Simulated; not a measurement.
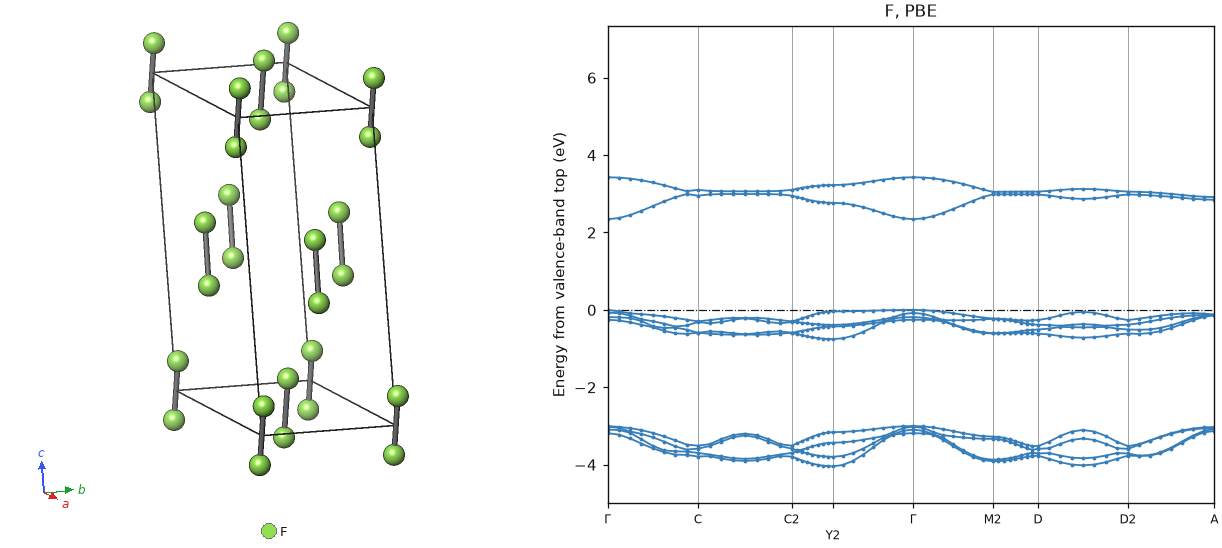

Source: calculation with the program.

Band structure, beside the structure. Energies are counted from the top of the valence band. The path runs straight from each named point to the next.

Input of the run:

```
crystal:
  lattice:
    - [2.75, -1.64, 0.0]
    - [2.75, 1.64, 0.0]
    - [-1.53601, 0.0, 7.12002]
  atoms:
    - { symbol: F, position: [0.0504, 0.0504, 0.0996] }
    - { symbol: F, position: [0.9496, 0.9496, 0.9004] }
    - { symbol: F, position: [0.505, 0.505, 0.6] }
    - { symbol: F, position: [0.495, 0.495, 0.4] }
kpoints:
  mp_grid: { grid: [11, 11, 5] }
  band_path:
    path:
      - [0.0, 0.0, 0.0]
      - [-0.3430503728, 0.3430503728, 0.0]
      - [-0.6569496272, -0.3430503728, 0.0]
      - [-0.5, -0.5, 0.0]
      - [0.0, 0.0, 0.0]
      - [-0.5, -0.5, 0.5]
      - [-0.6717665024, -0.3282334976, 0.5]
      - [-0.3282334976, 0.3282334976, 0.5]
      - [0.0, 0.0, 0.5]
    npoints: 8
scf:
  occupations: { method: fermi_dirac, width: 0.01 }
hamiltonian:
  xc: pbe
  pseudopotentials: { kind: paw }
output:
  forces: true
  stress: true
  eigenvalues: true
  efg: { contact_densities: true }
  populations: true
  bader: true
  dos: { projected: true, de: 0.2, e_range: [-14, 8] }
```

**Is there a gap? Give its size, its kind and where the band edges lie.**

The material is gapped. The gap along this path is 2.34 eV and direct: both edges lie at Γ.

**How much do the top valence band and the lowest conduction band disperse along the path?**

The top valence band spans 0.3 eV and the lowest conduction band 0.6 eV.

**How many bands meet at the valence-band top?**

The top valence level at Γ is a single band, not degenerate (spin aside). The next level lies only 0.08 eV lower.

The atoms aren't at rest in this cell (largest force 0.9 eV/Å), so the relaxed material can differ.

The run behind this (4 atoms in its input) needed 26 s on one thread (processor not recorded). The program was a development build.
